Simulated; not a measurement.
## Run report: K2SnBr6, geometry relaxation (part 1 of 2)

The run: geometry relaxation of K2SnBr6 (Fm-3m, 9 atoms in the cell). Method and program: DFT PBE, scalar-relativistic, plane waves, PAW, no spin polarisation.

The structure derives from a Materials Project entry. It belongs to a series of runs on one base structure; here: structure listed in a database for this formula (Fm-3m, No. 225).

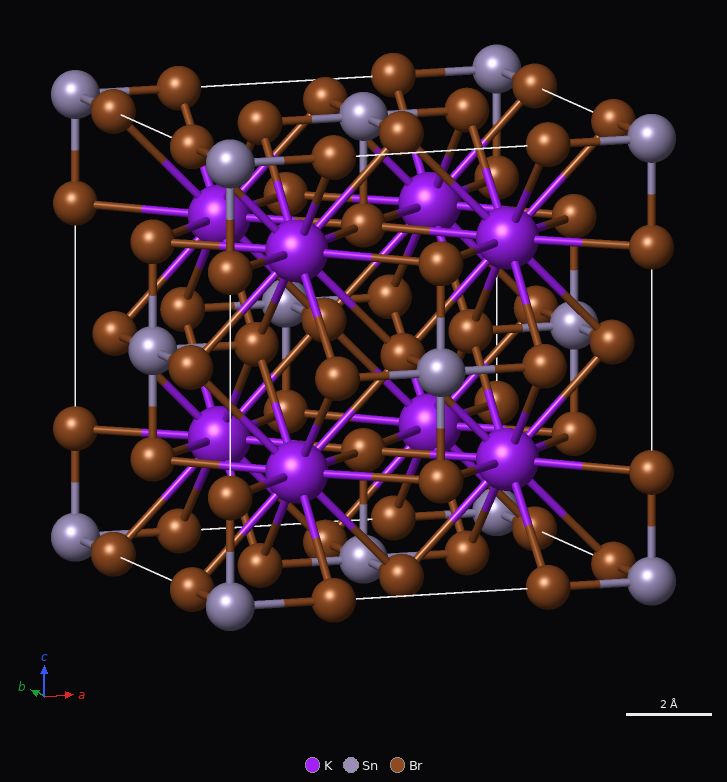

**Figure 1.** The starting structure (ball-and-stick view of the cell 4 times as large as that of the calculation, set on its symmetry axes, seen slightly off an axis). An atom can appear more than once, as a periodic image.

**The input**
```yaml
crystal:
  lattice:
    - [0.0, 5.32374317, 5.32374317]
    - [5.32374317, 0.0, 5.32374317]
    - [5.32374317, 5.32374317, 0.0]
  atoms:
    - { symbol: K, position: [0.75, 0.75, 0.75] }
    - { symbol: K, position: [0.25, 0.25, 0.25] }
    - { symbol: Sn, position: [0.0, 0.0, 0.0] }
    - { symbol: Br, position: [0.24549887, 0.24549887, 0.75450113] }
    - { symbol: Br, position: [0.75450113, 0.75450113, 0.24549887] }
    - { symbol: Br, position: [0.75450113, 0.24549887, 0.24549887] }
    - { symbol: Br, position: [0.24549887, 0.75450113, 0.24549887] }
    - { symbol: Br, position: [0.24549887, 0.75450113, 0.75450113] }
    - { symbol: Br, position: [0.75450113, 0.24549887, 0.75450113] }
basis:
  ecutwfc: 420
kpoints:
  mp_grid: { grid: [6, 6, 6] }
hamiltonian:
  xc: pbe
scf:
  occupations: { method: gaussian, width: 0.02 }
output:
  forces: true
  stress: true
  eigenvalues: true
  write_density: true
  write_potential: true
  elf: true
  volumetric_format: npy
relax:
  adjacent_minimum: "off"
  f_tol: 0.01
  max_steps: 80
  cell: { stress_tol: 0.05 }
```

Machine: 1 thread of Arm Neoverse V2, 24 GiB of memory available, shared host.

Launch command:
```bash
dft run input.yaml --threads 1 --pin off --max-ram 2560MiB --backend cpu --events-out ev --progress --plain --runs-dir out
```

**The program's output**
```
Engine: dft, aarch64-unknown-linux-gnu
Pseudopotentials: kind: paw
Pseudopotential: K, paw, valence charge 9, recommended cutoff 420 eV (normal), K.paw
Pseudopotential: Sn, paw, valence charge 14, recommended cutoff 420 eV (normal), Sn.paw
Pseudopotential: Br, paw, valence charge 7, recommended cutoff 420 eV (normal), Br.paw
Functional definition: PBE
  parameter kappa = 0.804
  parameter beta = 0.06672455060314922
  exchange = pbe_x(kappa = kappa, mu = beta*pi^2/3)
  correlation = pbe_c(beta = beta)
Crystal: 9 atoms, lattice volume = 301.774 Å³
Basis set: ecut = 420 eV, 5961 PW (Γ), exchange–correlation on 108×108×108 points (8 copies of the dense FFT grid, shifted against one another)
Bands: 46, of which v1, the nominal top of the filled ones, is band 37 counted from 1 (36 counted from 0)
Symmetry: 48 space group operations
Space group: Fm-3m (ITA 225), of the structure as read, at distance tolerance 6.7e-5 Å
k-points: 16 of 216
Non-local potential: K, projectors of the file, l = 0: 3, l = 1: 2, l = 2: 2
Non-local potential: Sn, projectors of the file, l = 0: 2, l = 1: 2, l = 2: 2, l = 3: 2
Non-local potential: Br, projectors of the file, l = 0: 2, l = 1: 2, l = 2: 2
PAW form: soft (Blöchl's): semilocal exchange-correlation on the pseudo side does not see the compensation charge
PAW one-centre angular grid: K, 110 points (default); XC on 64 Gauss nodes
PAW one-centre angular grid: Sn, 590 points (default); XC on 64 Gauss nodes
PAW one-centre angular grid: Br, 110 points (default); XC on 64 Gauss nodes
Initial density: superposition of atomic densities (neutral atoms: chi_scale 0, normalization atom), corrected by the library's trained network
Initial wavefunctions: pseudopotential atomic-orbital guess
Functional: x = pbe(κ = 0.804, μ = 0.2195149727645171), c = pbe(β = 0.06672455060314922)
SCF iter   1: F=—  HF=-25809.432650 eV  |F-HF|=—  |Δ(HF+E_count)|=         —  Δρ=5.46e-4  dr2=6.10e-4  ethr=1.77e-3  ⟨swp⟩=11.9  Hψ=4163  notcnv=0  defer=5
preconditioner: auto → Resta (q_TF=auto, 2.158 Å⁻¹)  ε∞=2.9  [insulator: Δε(μ)=1.242 eV  Ē_g=12.100 eV  σ=0.020 eV  W_gap=1.00  n_scr=58 (ndim 8)  ℏωp=16.6 eV  f_vac=0.033  D(μ)=0.00/eV (n_scr^D=0)  ε∞_Penn≈2.9]
SCF iter   2: F=—  HF=-25809.436801 eV  |F-HF|=—  |Δ(HF+E_count)|=   4.15e-3  Δρ=3.20e-4  dr2=4.27e-4  ethr=8.25e-7  ⟨swp⟩=3.0  Hψ=2078  notcnv=0  defer=42
SCF iter   3: F=—  HF=-25809.436896 eV  |F-HF|=—  |Δ(HF+E_count)|=   9.46e-5  Δρ=1.36e-4  dr2=3.21e-5  ethr=5.77e-7  ⟨swp⟩=2.0  Hψ=958  notcnv=0  defer=42
SCF iter   4: F=—  HF=-25809.436884 eV  |F-HF|=—  |Δ(HF+E_count)|=   1.19e-5  Δρ=4.46e-5  dr2=3.98e-6  ethr=4.34e-8  ⟨swp⟩=2.1  Hψ=1246  notcnv=0  defer=42
SCF iter   5: F=—  HF=-25809.436897 eV  |F-HF|=—  |Δ(HF+E_count)|=   1.27e-5  Δρ=1.14e-5  dr2=7.96e-7  ethr=5.38e-9  ⟨swp⟩=2.0  Hψ=1172  notcnv=0  defer=42
SCF iter   6: F=—  HF=-25809.436897 eV  |F-HF|=—  |Δ(HF+E_count)|=   3.10e-7  Δρ=4.95e-6  dr2=1.03e-7  ethr=1.08e-9  ⟨swp⟩=2.0  Hψ=902  notcnv=0  defer=42
SCF iter   7: F=-25809.436897 eV  HF=-25809.436897 eV  |F-HF|=4.04e-9  |Δ(HF+E_count)|=   1.23e-8  Δρ=1.10e-6  dr2=6.53e-9  ethr=1.35e-10  ⟨swp⟩=17.7  Hψ=6049  notcnv=0
SCF 1 converged in 7 iterations: F = -25809.436897 eV  dr2 = 6.53e-9
  greatest PAW one-centre occupation: 0.993 electrons in one spin orbital (limit 2), on the Sn atom at site 2 (counted from 0), in its partial waves of l = 2
relax step   1: F+E_penalty+E_count = -25809.43689688 eV  Δ(F+E_penalty+E_count) = +0.000e0 eV  max|allowed force component| = 2.057e-1 eV/Å  Δτ_max = 0.0000 Å  P = +1.165 GPa  Ω = 301.774 Å³  (7 SCF iters, dr2 threshold 1.00e-7 eV, accepted)
Crystal: 9 atoms, lattice volume = 310.470 Å³
Basis set: ecut = 420 eV, 5985 PW (Γ), exchange–correlation on 108×108×108 points (8 copies of the dense FFT grid, shifted against one another)
Initial density: handed on by an earlier stage of this run
Initial wavefunctions: those handed on with the density
iter 1 solved again at ethr=6.29e-6 eV; its pass at ethr=3.10e-3 eV (dr2=4.66e-3 eV) is discarded
SCF iter   1: F=—  HF=-25809.478395 eV  |F-HF|=—  |Δ(HF+E_count)|=         —  Δρ=7.92e-4  dr2=4.54e-3  ethr=6.29e-6  ⟨swp⟩=4.7  Hψ=3742  notcnv=0  defer=2
preconditioner: auto → Resta (q_TF=auto, 2.148 Å⁻¹)  ε∞=2.9  [insulator: Δε(μ)=1.129 eV  Ē_g=11.976 eV  σ=0.020 eV  W_gap=1.00  n_scr=58 (ndim 8)  ℏωp=16.3 eV  f_vac=0.038  D(μ)=0.00/eV (n_scr^D=0)  ε∞_Penn≈2.9]
SCF iter   2: F=—  HF=-25809.477041 eV  |F-HF|=—  |Δ(HF+E_count)|=   1.35e-3  Δρ=3.86e-4  dr2=1.07e-3  ethr=6.13e-6  ⟨swp⟩=3.4  Hψ=1368  notcnv=0
SCF iter   3: F=—  HF=-25809.476599 eV  |F-HF|=—  |Δ(HF+E_count)|=   4.43e-4  Δρ=1.48e-4  dr2=1.92e-4  ethr=1.45e-6  ⟨swp⟩=2.1  Hψ=908  notcnv=0
SCF iter   4: F=—  HF=-25809.476462 eV  |F-HF|=—  |Δ(HF+E_count)|=   1.37e-4  Δρ=3.90e-5  dr2=6.37e-6  ethr=2.59e-7  ⟨swp⟩=2.9  Hψ=1436  notcnv=0
SCF iter   5: F=-25809.476465 eV  HF=-25809.476464 eV  |F-HF|=4.45e-7  |Δ(HF+E_count)|=   2.74e-6  Δρ=8.82e-6  dr2=2.48e-7  ethr=1.22e-9  ⟨swp⟩=17.5  Hψ=7379  notcnv=0
SCF 2 converged in 5 iterations: F = -25809.476465 eV  dr2 = 2.48e-7
relax step   2: F+E_penalty+E_count = -25809.47646478 eV  Δ(F+E_penalty+E_count) = -3.957e-2 eV  max|allowed force component| = 3.523e-2 eV/Å  Δτ_max = 0.0053 Å  P = +0.257 GPa  Ω = 310.470 Å³  energy of the carried Pulay correction = -9.517e-4 eV  (5 SCF iters, dr2 threshold 9.00e-7 eV, accepted)
Crystal: 9 atoms, lattice volume = 320.908 Å³
Basis set: ecut = 420 eV, 6231 PW (Γ), exchange–correlation on 108×108×108 points (8 copies of the dense FFT grid, shifted against one another)
iter 1 solved again at ethr=1.47e-5 eV; its pass at ethr=3.10e-3 eV (dr2=1.09e-2 eV) is discarded
SCF iter   1: F=—  HF=-25809.488785 eV  |F-HF|=—  |Δ(HF+E_count)|=         —  Δρ=1.41e-3  dr2=1.09e-2  ethr=1.47e-5  ⟨swp⟩=5.4  Hψ=3918  notcnv=0
preconditioner: auto → Resta (q_TF=auto, 2.136 Å⁻¹)  ε∞=2.8  [insulator: Δε(μ)=1.247 eV  Ē_g=11.940 eV  σ=0.020 eV  W_gap=1.00  n_scr=58 (ndim 8)  ℏωp=16.1 eV  f_vac=0.046  D(μ)=0.00/eV (n_scr^D=0)  ε∞_Penn≈2.8]
SCF iter   2: F=—  HF=-25809.485756 eV  |F-HF|=—  |Δ(HF+E_count)|=   3.03e-3  Δρ=7.53e-4  dr2=2.89e-3  ethr=1.47e-5  ⟨swp⟩=3.7  Hψ=1387  notcnv=0
SCF iter   3: F=—  HF=-25809.484642 eV  |F-HF|=—  |Δ(HF+E_count)|=   1.11e-3  Δρ=2.00e-4  dr2=4.63e-4  ethr=3.91e-6  ⟨swp⟩=3.9  Hψ=1178  notcnv=0
SCF iter   4: F=—  HF=-25809.484489 eV  |F-HF|=—  |Δ(HF+E_count)|=   1.53e-4  Δρ=6.86e-5  dr2=1.84e-5  ethr=6.25e-7  ⟨swp⟩=2.4  Hψ=1185  notcnv=0
SCF iter   5: F=—  HF=-25809.484410 eV  |F-HF|=—  |Δ(HF+E_count)|=   7.84e-5  Δρ=1.49e-5  dr2=8.35e-7  ethr=2.48e-8  ⟨swp⟩=3.0  Hψ=1431  notcnv=0
SCF iter   6: F=-25809.484412 eV  HF=-25809.484412 eV  |F-HF|=1.04e-7  |Δ(HF+E_count)|=   1.77e-6  Δρ=2.32e-6  dr2=2.12e-8  ethr=2.23e-10  ⟨swp⟩=16.6  Hψ=7026  notcnv=0
SCF 3 converged in 6 iterations: F = -25809.484412 eV  dr2 = 2.12e-8
relax step   3: F+E_penalty+E_count = -25809.48441203 eV  Δ(F+E_penalty+E_count) = -7.947e-3 eV  max|allowed force component| = 3.299e-2 eV/Å  Δτ_max = 0.0305 Å  P = +0.032 GPa  Ω = 320.908 Å³  energy of the carried Pulay correction = -2.059e-3 eV  (6 SCF iters, dr2 threshold 1.65e-7 eV, accepted)
Crystal: 9 atoms, lattice volume = 319.776 Å³
iter 1 solved again at ethr=2.61e-7 eV; its pass at ethr=3.10e-3 eV (dr2=1.93e-4 eV) is discarded
SCF iter   1: F=—  HF=-25809.485212 eV  |F-HF|=—  |Δ(HF+E_count)|=         —  Δρ=2.38e-4  dr2=2.01e-4  ethr=2.61e-7  ⟨swp⟩=3.6  Hψ=3498  notcnv=0
preconditioner: auto → Resta (q_TF=auto, 2.138 Å⁻¹)  ε∞=2.8  [insulator: Δε(μ)=1.223 eV  Ē_g=11.936 eV  σ=0.020 eV  W_gap=1.00  n_scr=58 (ndim 8)  ℏωp=16.1 eV  f_vac=0.043  D(μ)=0.00/eV (n_scr^D=0)  ε∞_Penn≈2.8]
SCF iter   2: F=—  HF=-25809.485159 eV  |F-HF|=—  |Δ(HF+E_count)|=   5.23e-5  Δρ=1.28e-4  dr2=5.52e-5  ethr=2.61e-7  ⟨swp⟩=2.1  Hψ=928  notcnv=0
SCF iter   3: F=—  HF=-25809.485052 eV  |F-HF|=—  |Δ(HF+E_count)|=   1.07e-4  Δρ=2.46e-5  dr2=7.08e-6  ethr=7.46e-8  ⟨swp⟩=2.3  Hψ=1136  notcnv=0
SCF iter   4: F=—  HF=-25809.485050 eV  |F-HF|=—  |Δ(HF+E_count)|=   2.23e-6  Δρ=9.71e-6  dr2=4.08e-7  ethr=9.56e-9  ⟨swp⟩=2.4  Hψ=1265  notcnv=0
SCF iter   5: F=-25809.485050 eV  HF=-25809.485050 eV  |F-HF|=2.61e-8  |Δ(HF+E_count)|=   1.85e-7  Δρ=2.22e-6  dr2=2.11e-8  ethr=9.19e-11  ⟨swp⟩=15.2  Hψ=6507  notcnv=0
SCF 4 converged in 5 iterations: F = -25809.485050 eV  dr2 = 2.11e-8
relax step   4: F+E_penalty+E_count = -25809.48505002 eV  Δ(F+E_penalty+E_count) = -6.380e-4 eV  max|allowed force component| = 6.675e-4 eV/Å  Δτ_max = 0.0061 Å  P = -0.002 GPa  Ω = 319.776 Å³  energy of the carried Pulay correction = -1.941e-3 eV  (5 SCF iters, dr2 threshold 6.80e-8 eV, accepted)
Initial wavefunctions: pseudopotential atomic-orbital guess (no wavefunctions were taken with the density)
iter 1 solved again at ethr=5.58e-7 eV; its pass at ethr=3.10e-3 eV (dr2=4.13e-4 eV) is discarded
SCF iter   1: F=—  HF=-25809.486934 eV  |F-HF|=—  |Δ(HF+E_count)|=         —  Δρ=3.49e-5  dr2=6.76e-7  ethr=5.58e-7  ⟨swp⟩=4.9  Hψ=6091  notcnv=0
eigensolver tolerance schedule: the retry pair's looser diagonalisation over-reported the residual by 610.07 of it (diagonalisation noise at 0.12 of the residual, at the tolerance the schedule requests for it); recorded, not acted on — ethr = c·dr2/N_el stays at c = 1.0e-1
preconditioner: auto → Resta (q_TF=auto, 2.138 Å⁻¹)  ε∞=2.8  [insulator: Δε(μ)=1.221 eV  Ē_g=11.937 eV  σ=0.020 eV  W_gap=1.00  n_scr=58 (ndim 8)  ℏωp=16.1 eV  f_vac=0.043  D(μ)=0.00/eV (n_scr^D=0)  ε∞_Penn≈2.8]
SCF iter   2: F=—  HF=-25809.486851 eV  |F-HF|=—  |Δ(HF+E_count)|=   8.29e-5  Δρ=1.85e-5  dr2=1.63e-7  ethr=9.13e-10  ⟨swp⟩=3.1  Hψ=1611  notcnv=0
SCF iter   3: F=—  HF=-25809.486853 eV  |F-HF|=—  |Δ(HF+E_count)|=   1.77e-6  Δρ=3.25e-6  dr2=1.47e-8  ethr=2.21e-10  ⟨swp⟩=2.0  Hψ=1296  notcnv=0
SCF iter   4: F=—  HF=-25809.486853 eV  |F-HF|=—  |Δ(HF+E_count)|=   4.66e-8  Δρ=4.64e-7  dr2=7.71e-10  ethr=1.99e-11  ⟨swp⟩=2.0  Hψ=1024  notcnv=0
SCF iter   5: F=—  HF=-25809.486853 eV  |F-HF|=—  |Δ(HF+E_count)|=  7.06e-10  Δρ=1.83e-7  dr2=1.34e-10  ethr=1.00e-12  ⟨swp⟩=11.4  Hψ=4666  notcnv=0
SCF iter   6: F=-25809.486853 eV  HF=-25809.486853 eV  |F-HF|=0.00e0  |Δ(HF+E_count)|=  3.27e-10  Δρ=3.45e-8  dr2=1.02e-11  ethr=1.00e-12  ⟨swp⟩=6.6  Hψ=3570  notcnv=0
SCF 5 converged in 6 iterations: F = -25809.486853 eV  dr2 = 1.02e-11
relax step   5: F+E_penalty+E_count = -25809.48685267 eV  Δ(F+E_penalty+E_count) = -1.803e-3 eV  max|allowed force component| = 9.104e-5 eV/Å  Δτ_max = 0.0000 Å  P = -0.006 GPa  Ω = 319.776 Å³  stress off target by 5.73e-3 GPa  SCF on the basis re-selected at this cell (its energy is not comparable with the rows above)  (6 SCF iters)
```

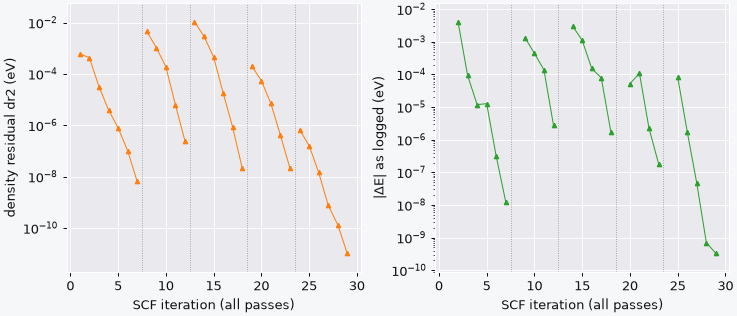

**Figure 2.** Convergence of the self-consistent field: density residual dr2 and size of the energy change against the SCF iteration. The dotted lines part the SCF passes of the relaxation: geometry steps, rejected trials and re-solves on a re-selected basis. The 5 passes take 5 to 7 iterations each, 29 in all.

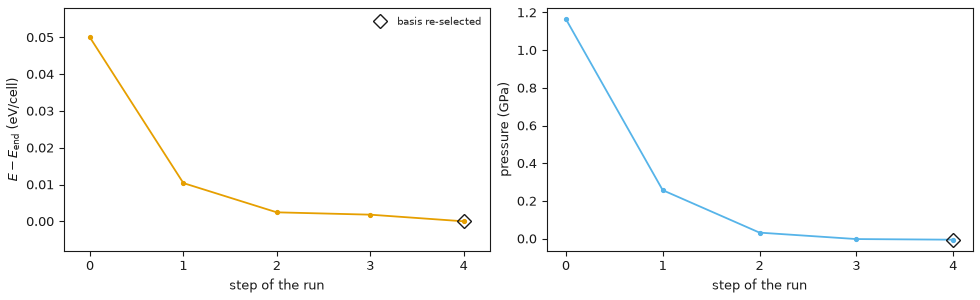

**Figure 3.** Progress of the relaxation, step by step (the first geometry is step 0 here and step 1 in the log).

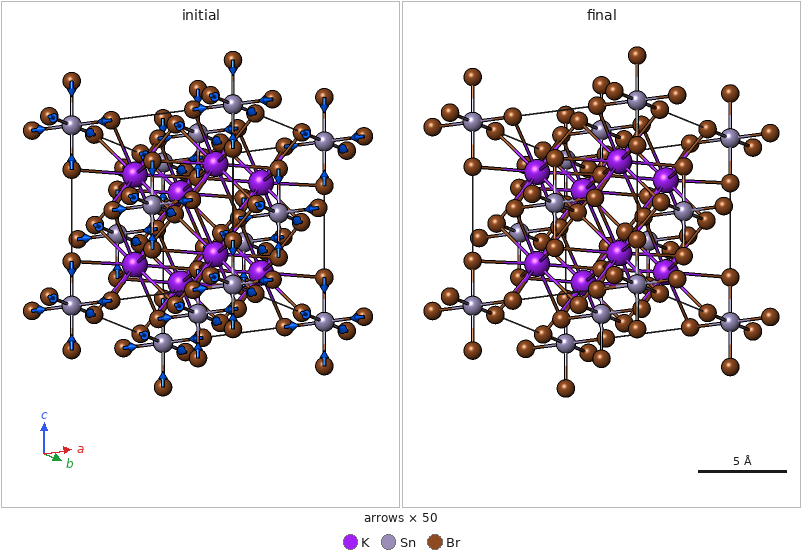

**Figure 4.** Before (left) and after (right) the relaxation, at one scale (ball-and-stick view of the cell 4 times as large as that of the calculation, set on its symmetry axes, with bonded neighbours outside it, seen at an oblique angle). The blue arrows give the displacements (without the part carried along by the change of the cell), magnified 50 times. The energy falls by 48.2 meV per cell of the calculation in 3 geometry steps. Largest force component: 0.21 eV/Å at the start, under 0.0001 eV/Å at the end. Pressure: 1.16 GPa at the start and −0.01 GPa at the end. The largest moves relative to the cell, 0.019 Å, are those of Br4, Br5, Br6, Br7, Br8 and Br9. K and Sn stay in place. The drawn cell changes as follows: a = b = c 10.647 → 10.855 Å (+2.0 %); the volume changes by +6.0 %. Distances before and after: K1–Br4 3.765 → 3.838 Å, Sn3–Br4 2.614 → 2.645 Å. The space group stays Fm-3m (No. 225). A last SCF at the same geometry on a re-selected plane-wave basis shifts the energy by −1.8 meV per cell of the calculation. (Atoms are counted from 1 in the order of the input.)

The PBE cell relaxation behind this (9 atoms in its input) needed 81 s of wall time on one thread of Arm Neoverse V2. The machine was shared, and the program was a development build.
